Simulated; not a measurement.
## Preparing SiO2 (P3_121) as a host crystal

Aim: the runs on the perfect crystal SiO2 (P3_121) that a defect calculation needs first.

Main program and level: unnamed code; plane-wave PAW DFT, LDA; relaxation of the host's cell and atoms, in the first sound run; inputs show where later runs differ.

### 1. Set-up

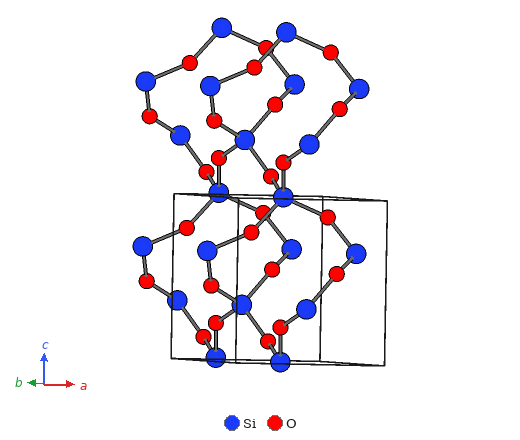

The starting structure, seen slightly off an axis (silicon blue, oxygen red). 1×2×2 cells are drawn. Some periodic images of atoms are drawn too.

### 2. Host cell relaxation

Lattice and positions are set free, within the symmetry that the program keeps.

File cell/input.yaml:

```yaml
crystal:
  lattice:
    - [4.9149662, 0.0, 0.0]
    - [-2.4574831, 4.2564856, 0.0]
    - [0.0, 0.0, 5.4313011]
  atoms:
    - { symbol: Si, position: [0.53108859, 0.53108859, 0.0] }
    - { symbol: Si, position: [0.0, 0.46891141, 0.66666667] }
    - { symbol: Si, position: [0.46891141, 0.0, 0.33333333] }
    - { symbol: O, position: [0.26922311, 0.41339429, 0.78489098] }
    - { symbol: O, position: [0.58660571, 0.85582882, 0.11822431] }
    - { symbol: O, position: [0.14417118, 0.73077689, 0.45155765] }
    - { symbol: O, position: [0.41339429, 0.26922311, 0.21510902] }
    - { symbol: O, position: [0.73077689, 0.14417118, 0.54844235] }
    - { symbol: O, position: [0.85582882, 0.58660571, 0.88177569] }
basis:
  ecutwfc: 420
  xc_grid: 2
hamiltonian:
  xc: lda
kpoints:
  mp_grid: { grid: [7, 7, 5] }
scf:
  occupations: { method: fixed }
  max_iter: 100
relax:
  f_tol: 0.005
  max_steps: 60
  cell: {}
output:
  forces: true
  stress: true
checkpoint:
  write: "../cell.run"
  compress: false
  write_wavefunctions: false
  write_every: 100000
```

Run with:

```sh
$ dft run input.yaml --threads 4 --pin off --max-ram 9420MiB --backend cpu --events-out ev --progress --plain --runs-dir out
```

Numbers of over 12 decimals in the logs are rounded to 6 here.

The log of the run:

```text
[... repeated set-up lines and file paths are left out, and long positions are rounded to six places ...]
Engine: dft, aarch64-unknown-linux-gnu
Pseudopotentials: kind: paw
Pseudopotential: Si, paw, valence charge 4, recommended cutoff 420 eV (normal), Si.paw
Pseudopotential: O, paw, valence charge 6, recommended cutoff 420 eV (normal), O.paw
Functional definition: SPW92
  exchange = slater_x
  correlation = pw_c
Crystal: 9 atoms, lattice volume = 113.625 Å³
Basis set: ecut = 420 eV, 2209 PW (Γ), exchange–correlation on 72×72×80 points (8 copies of the dense FFT grid, shifted against one another)
Bands: 33, of which v1, the nominal top of the filled ones, is band 24 counted from 1 (23 counted from 0)
Symmetry: 6 space group operations
Space group: P3121 (ITA 152), of the structure as read, at distance tolerance 4.8e-5 Å
k-points: 32 of 245 (time reversal used)
Non-local potential: Si, projectors of the file, l = 0: 2, l = 1: 2, l = 2: 2
Non-local potential: O, projectors of the file, l = 0: 2, l = 1: 2, l = 2: 1
PAW form: soft (Blöchl's): semilocal exchange-correlation on the pseudo side does not see the compensation charge
PAW frozen core: Si, regenerated for the run's functional, and the local potential with it (the file was generated under x = pbe(κ = 0.804, μ = 0.219515), c = pbe(β = 0.066725))
PAW frozen core: O, regenerated for the run's functional, and the local potential with it (the file was generated under x = pbe(κ = 0.804, μ = 0.219515), c = pbe(β = 0.066725))
PAW one-centre angular grid: Si, 110 points (default); XC on 64 Gauss nodes
PAW one-centre angular grid: O, 110 points (default); XC on 64 Gauss nodes
Initial density: superposition of atomic densities (neutral atoms: chi_scale 0, normalization atom), corrected by the library's trained network
Initial wavefunctions: pseudopotential atomic-orbital guess
Functional: x = slater, c = lda
SCF iter   1: F=—  HF=-5168.205076 eV  |F-HF|=—  |Δ(HF+E_count)|=         —  Δρ=1.40e-2  dr2=2.00e-1  ethr=1.77e-3  ⟨swp⟩=5.0  Hψ=4833  notcnv=0  defer=199
preconditioner: auto → Resta (q_TF=auto, 2.363 Å⁻¹)  ε∞=3.1  [insulator: Δε(μ)=5.554 eV  Ē_g=16.517 eV  n_scr=22 (ndim 8)  ℏωp=24.1 eV  f_vac=0.113  ε∞_Penn≈3.1]
SCF iter   2: F=—  HF=-5168.148396 eV  |F-HF|=—  |Δ(HF+E_count)|=   5.67e-2  Δρ=3.70e-3  dr2=5.67e-3  ethr=4.16e-4  ⟨swp⟩=2.0  Hψ=1878  notcnv=0  defer=223
SCF iter   3: F=—  HF=-5168.146934 eV  |F-HF|=—  |Δ(HF+E_count)|=   1.46e-3  Δρ=1.71e-3  dr2=2.11e-3  ethr=1.18e-5  ⟨swp⟩=2.0  Hψ=1620  notcnv=0  defer=191
automatic band count: iteration 3 solves 32 bands in place of 33: the levels show a gap, and the empty bands left out lie too high to hold charge; the band table lists the bands solved (type scf.n_extra_bands for more)
SCF iter   4: F=—  HF=-5168.146367 eV  |F-HF|=—  |Δ(HF+E_count)|=   5.67e-4  Δρ=1.57e-4  dr2=3.48e-5  ethr=4.39e-6  ⟨swp⟩=3.0  Hψ=1617  notcnv=0  defer=191
SCF iter   5: F=—  HF=-5168.146381 eV  |F-HF|=—  |Δ(HF+E_count)|=   1.38e-5  Δρ=2.62e-5  dr2=6.63e-7  ethr=7.25e-8  ⟨swp⟩=2.3  Hψ=1755  notcnv=0  defer=121
SCF iter   6: F=-5168.146381 eV  HF=-5168.146381 eV  |F-HF|=2.92e-8  |Δ(HF+E_count)|=   4.23e-7  Δρ=5.10e-6  dr2=2.43e-8  ethr=2.08e-10  ⟨swp⟩=4.6  Hψ=3502  notcnv=0
SCF 1 converged in 6 iterations: F = -5168.146381 eV  dr2 = 2.43e-8
  greatest PAW one-centre occupation: 0.857 electrons in one spin orbital (limit 2), on the O atom at site 5 (counted from 0), in its partial waves of l = 0
relax step   1: F+E_penalty+E_count = -5168.14638131 eV  Δ(F+E_penalty+E_count) = +0.000e0 eV  max|allowed force component| = 5.491e-2 eV/Å  Δτ_max = 0.0000 Å  P = -1.999 GPa  Ω = 113.625 Å³  (6 SCF iters, dr2 threshold 1.00e-7 eV, accepted)
[... the SCF cycles and remarks between the steps are left out from here to the last step ...]
relax step   2: F+E_penalty+E_count = -5168.15624833 eV  Δ(F+E_penalty+E_count) = -9.867e-3 eV  max|allowed force component| = 1.579e-2 eV/Å  Δτ_max = 0.0029 Å  P = -1.004 GPa  Ω = 112.918 Å³  energy of the carried Pulay correction = +3.683e-3 eV  (4 SCF iters, dr2 threshold 9.00e-7 eV, accepted)
relax step   3: F+E_penalty+E_count = -5168.16404600 eV  Δ(F+E_penalty+E_count) = -7.798e-3 eV  max|allowed force component| = 2.912e-2 eV/Å  Δτ_max = 0.0056 Å  P = +0.160 GPa  Ω = 111.997 Å³  energy of the carried Pulay correction = +8.505e-3 eV  (5 SCF iters, dr2 threshold 9.00e-7 eV, accepted)
relax step   4: F+E_penalty+E_count = -5168.17273596 eV  Δ(F+E_penalty+E_count) = -8.690e-3 eV  max|allowed force component| = 5.974e-3 eV/Å  Δτ_max = 0.0275 Å  P = -0.005 GPa  Ω = 110.882 Å³  energy of the carried Pulay correction = +1.441e-2 eV  (6 SCF iters, dr2 threshold 6.65e-8 eV, accepted)
relax step   5: F+E_penalty+E_count = -5168.17394931 eV  Δ(F+E_penalty+E_count) = -1.213e-3 eV  max|allowed force component| = 6.880e-3 eV/Å  Δτ_max = 0.0053 Å  P = +0.003 GPa  Ω = 110.671 Å³  energy of the carried Pulay correction = +1.553e-2 eV  (6 SCF iters, dr2 threshold 7.16e-9 eV, accepted)
relax step   6: F+E_penalty+E_count = -5168.17396170 eV  Δ(F+E_penalty+E_count) = -1.239e-5 eV  max|allowed force component| = 7.856e-5 eV/Å  Δτ_max = 0.0003 Å  P = -0.000 GPa  Ω = 110.669 Å³  energy of the carried Pulay correction = +1.554e-2 eV  (4 SCF iters, dr2 threshold 2.96e-9 eV, accepted)
relax step   7: F+E_penalty+E_count = -5168.16036411 eV  Δ(F+E_penalty+E_count) = +1.360e-2 eV  max|allowed force component| = 1.780e-4 eV/Å  Δτ_max = 0.0000 Å  P = -0.209 GPa  Ω = 110.669 Å³  stress off target by 2.26e-1 GPa  SCF on the basis re-selected at this cell (its energy is not comparable with the rows above)  (5 SCF iters)
relax step   8: F+E_penalty+E_count = -5168.16342631 eV  Δ(F+E_penalty+E_count) = -3.062e-3 eV  max|allowed force component| = 7.459e-4 eV/Å  Δτ_max = 0.0086 Å  P = -0.014 GPa  Ω = 110.160 Å³  energy of the carried Pulay correction = +2.689e-3 eV  (5 SCF iters, dr2 threshold 1.28e-7 eV, accepted)
iter 1 solved again at ethr=4.38e-8 eV; its pass at ethr=3.10e-3 eV (dr2=2.10e-5 eV) is discarded
SCF iter   1: F=—  HF=-5168.160630 eV  |F-HF|=—  |Δ(HF+E_count)|=         —  Δρ=4.93e-5  dr2=4.14e-7  ethr=4.38e-8  ⟨swp⟩=3.2  Hψ=7630  notcnv=0  defer=223
SCF iter   2: F=—  HF=-5168.160628 eV  |F-HF|=—  |Δ(HF+E_count)|=   1.82e-6  Δρ=2.30e-5  dr2=1.05e-7  ethr=8.62e-10  ⟨swp⟩=2.0  Hψ=1595  notcnv=0  defer=211
SCF iter   3: F=—  HF=-5168.160628 eV  |F-HF|=—  |Δ(HF+E_count)|=   2.20e-8  Δρ=6.90e-6  dr2=1.11e-8  ethr=2.20e-10  ⟨swp⟩=2.0  Hψ=1541  notcnv=0  defer=211
SCF iter   4: F=—  HF=-5168.160628 eV  |F-HF|=—  |Δ(HF+E_count)|=   2.15e-9  Δρ=5.67e-7  dr2=6.25e-10  ethr=2.30e-11  ⟨swp⟩=2.0  Hψ=1733  notcnv=0  defer=211
SCF iter   5: F=-5168.160628 eV  HF=-5168.160628 eV  |F-HF|=9.09e-13  |Δ(HF+E_count)|=  1.74e-10  Δρ=9.05e-8  dr2=5.74e-12  ethr=1.00e-12  ⟨swp⟩=4.9  Hψ=3536  notcnv=0
SCF 9 converged in 5 iterations: F = -5168.160628 eV  dr2 = 5.74e-12
relax step   9: F+E_penalty+E_count = -5168.16062838 eV  Δ(F+E_penalty+E_count) = +2.798e-3 eV  max|allowed force component| = 7.199e-4 eV/Å  Δτ_max = 0.0000 Å  P = -0.035 GPa  Ω = 110.160 Å³  stress off target by 3.65e-2 GPa  SCF on the basis re-selected at this cell (its energy is not comparable with the rows above)  (5 SCF iters)
basis re-selected at this cell: Δ(F+E_penalty+E_count) = +2.798e-3 eV, ΔP = -0.021 GPa vs the last step (what re-selecting the basis moved, of the pressure what is left beyond the Pulay correction that the steps carried, after the strain that the cell walked [...]
SCF converged after 5 iterations
Free energy (F): -5168.160628 eV
Harris-Foulkes:  -5168.160628 eV  (|F-HF|=9.09e-13)
Internal energy: -5168.160628 eV  (E = F + TS)
E sigma→0 (E₀):  -5168.160628 eV
Fermi energy:    2.446362 eV
--- Per-component energies (eV) ---
  E_band       = -206.535347
  E_kinetic    = 1202.362708
  E_local      = -2885.218453  (includes V_loc(G=0)·N_el)
  E_nonlocal   = 376.813765
  E_hartree    = 1021.790054
  E_xc         = -602.897335
  E_vxc        = -705.595787  (∫ρ·V_xc dr)
  E_paw        = -2349.122061  (= ΣΔE_a)
  E_vpaw       = -238.493632  (= ΣTr[D̂ρ^β])
  E_aug_tail   = 0.015937  (compensation charges beyond the density's cutoff)
  E_ewald      = -1932.739765
  E_core_change = 0.834521  (= ΣΔE_core)
  E_smearing   = -0.000000  (= −TS)
  E_closure    = -0.000000  (closes the sum)
  Σ components = -5168.160628   (vs F -5168.160628, Δ=0.00e0)
--- Forces (eV/Å), atoms counted from 1 ---
  atom   1  Si     0.00008914     0.00015440    -0.00000000
  atom   2  Si     0.00008914    -0.00015440     0.00000000
  atom   3  Si    -0.00017828    -0.00000000     0.00000000
  atom   4  O      0.00071990    -0.00008529    -0.00038287
  atom   5  O     -0.00028609     0.00066610    -0.00038287
  atom   6  O     -0.00043381    -0.00058081    -0.00038287
  atom   7  O     -0.00043381     0.00058081     0.00038287
  atom   8  O     -0.00028609    -0.00066610     0.00038287
  atom   9  O      0.00071990     0.00008529     0.00038287
  max |Σ_I F_I| component: 4.91e-17 eV/Å
--- Stress (GPa, compression-positive) ---
       -0.036475      -0.000000      -0.000000
       -0.000000      -0.036475       0.000000
       -0.000000       0.000000      -0.033438
  P = ⅓ Tr σ = -0.0355 GPa (-0.355 kbar)
--- Relaxed structure (7 steps of the walk, 7 accepted, 2 SCFs on fresh bases) ---
  F+E_penalty+E_count = -5168.16062838 eV   max|allowed force component| = 7.199e-4 eV/Å   (the final SCF, on the basis selected at the relaxed cell)
  cell:  # Å, volume = 110.1596 Å³
    - [4.868378, 0, -7.761819909813934e-18]
    - [-2.434189, 4.216139, 3.880909954906968e-18]
    - [-8.577227032499566e-18, 0, 5.366899]
  atoms:
    - { symbol: Si, position: [0.535011, 0.535011, 1.1832780738689725e-19] }
    - { symbol: Si, position: [-5.433660154123381e-17, 0.464989, 0.666667] }
    - { symbol: Si, position: [0.464989, 0, 0.333333] }
    - { symbol: O, position: [0.275722, 0.411247, 0.779111] }
    - { symbol: O, position: [0.588753, 0.864475, 0.112444] }
    - { symbol: O, position: [0.135525, 0.724278, 0.445777] }
    - { symbol: O, position: [0.411247, 0.275722, 0.220889] }
    - { symbol: O, position: [0.724278, 0.135525, 0.554223] }
    - { symbol: O, position: [0.864475, 0.588753, 0.887556] }
```

Run time: 20 s. Hardware: 4 threads of Arm Neoverse V1, shared host; peak memory 0.41 GiB.

The steps of the relaxation:

```
step  energy less that of the first step (eV)  largest force component (eV/Å)  pressure (GPa)  volume (Å³)
   1                                   0.0000                          0.0549           -2.00       113.63
   2                                  -0.0099                          0.0158           -1.00       112.92
   3                                  -0.0177                          0.0291            0.16       112.00
   4                                  -0.0264                          0.0060            0.00       110.88
   5                                  -0.0276                          0.0069            0.00       110.67
   6                                  -0.0276                          0.0001            0.00       110.67
   7                                  -0.0140                          0.0002           -0.21       110.67
   8                                  -0.0170                          0.0007           -0.01       110.16
  9*                                  -0.0142                          0.0007           -0.04       110.16
```

Relaxation steps marked * repeat the geometry before them on a plane-wave basis chosen anew for their cell, so energy and pressure can jump there. The log counts 2 steps on a newly chosen plane-wave basis, not all of them marked here; energy and pressure can jump at such steps.

The run keeps the 6 symmetry operations that it works with, so distortions that break them were not tested.

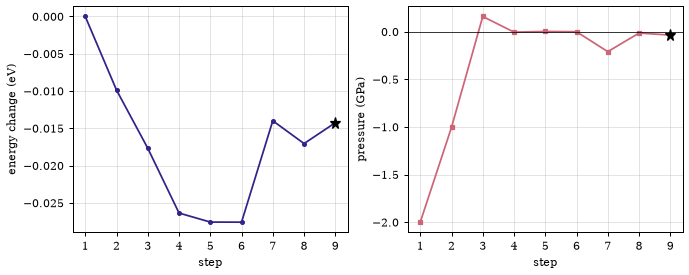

Energy and pressure along the relaxation. Stars mark steps on a basis chosen anew.

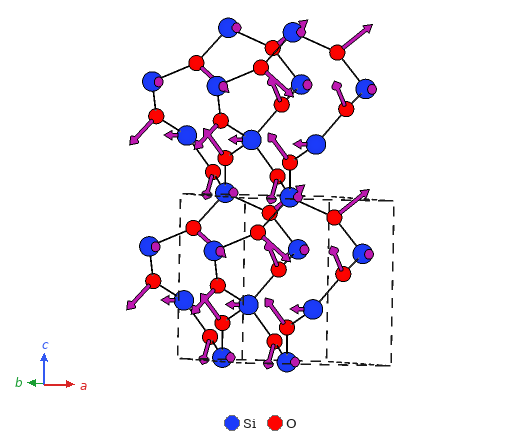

Displacements in the relaxation, exaggerated, measured against the changing cell; the longest in the cell stands for 0.05 Å. 1×2×2 cells are drawn. Some periodic images of atoms are drawn too.

```
conventional cell, symmetrised  before  after  change
                         a (Å)   4.915  4.868  -0.9 %
                         b (Å)   4.915  4.868  -0.9 %
                         c (Å)   5.431  5.367  -1.2 %
              volume (Å³/atom)   12.63  12.24  -3.1 %
```

The atoms that moved most (Å, as changes of fractional coordinates times the final cell):

```
atom      dx      dy      dz  length
  O6  -0.026  -0.027  -0.031   0.049
  O8  -0.011  -0.036   0.031   0.049
  O4   0.037  -0.009  -0.031   0.049
  O7  -0.026   0.027   0.031   0.049
  O9   0.037   0.009   0.031   0.049
  O5  -0.011   0.036  -0.031   0.049
 Si2   0.010  -0.017   0.000   0.019
 Si3  -0.019   0.000   0.000   0.019
```

Numbers from this step:

```
pressure : -0.03546 GPa
```

The relaxation ends with a largest force component of 7.2e-4 eV/Å and a pressure of -0.04 GPa.

(Continued in part 2 of 3.)

[Logs are printed without paths, hosts, clocks, repeated set-up lines and the standing remarks that a program may print on its own settings, such as how far it seeks lower states.]

[Hosts, paths, dates, database ids (printed as entryN), source tags and the programs' standing remarks are cut or masked in the printed files.]

[Runs of the host that timed out are not shown.]

[For some hosts the program warned that the k-mesh of the response run may be too coarse for force constants and the static dielectric constant; such warnings are not always shown.]
